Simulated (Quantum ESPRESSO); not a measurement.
# Electron bands of MoTe₂

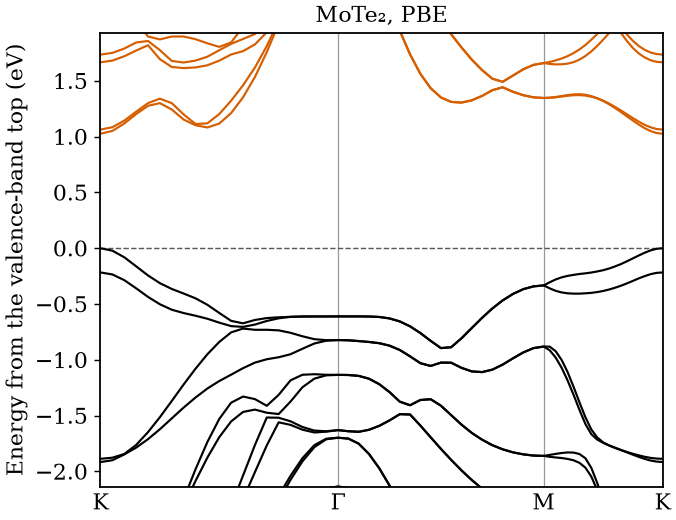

A single layer of MoTe₂ with a hexagonal cell, 3.6 Å from its lowest to its highest nuclei; a = 3.518 Å in the plane. The bands below were calculated in Quantum ESPRESSO with the PBE functional and spin–orbit coupling (a plane-wave cutoff of 1088 eV and 12 × 12 × 1 k-points). Zero is the top of the valence band.

Both band edges lie at K on this path. The gap is 1.03 eV and direct on this path, to within 0.01 eV. PBE as a rule gives too small a gap, so the measured one is probably larger.

| point | highest filled (eV) | lowest empty (eV) | difference (eV) |
| --- | --- | --- | --- |
| K | 0.00 | 1.03 | 1.03 |
| Γ | −0.61 | 2.68 | 3.29 |
| M | −0.33 | 1.35 | 1.68 |

Some of these levels lie outside the frame of the plot.

Wall times in the study that this comes from, which may hold more runs than are used here (Quantum ESPRESSO's pw.x, PBE, spin-orbit, Te2Mo, 3 atoms, cutoff 1088.5 eV), all on 8 MPI ranks of Arm Neoverse V1, shared host:

| run | k-mesh | wall time |
| --- | --- | --- |
| SCF | 12×12×1 | 3.9 min |
| bands at fixed density | – | 5.3 min |

Each time is that of one step. Some steps read the files of earlier runs, which need not all be listed here.

[This study's Quantum ESPRESSO runs used version 7.5.]
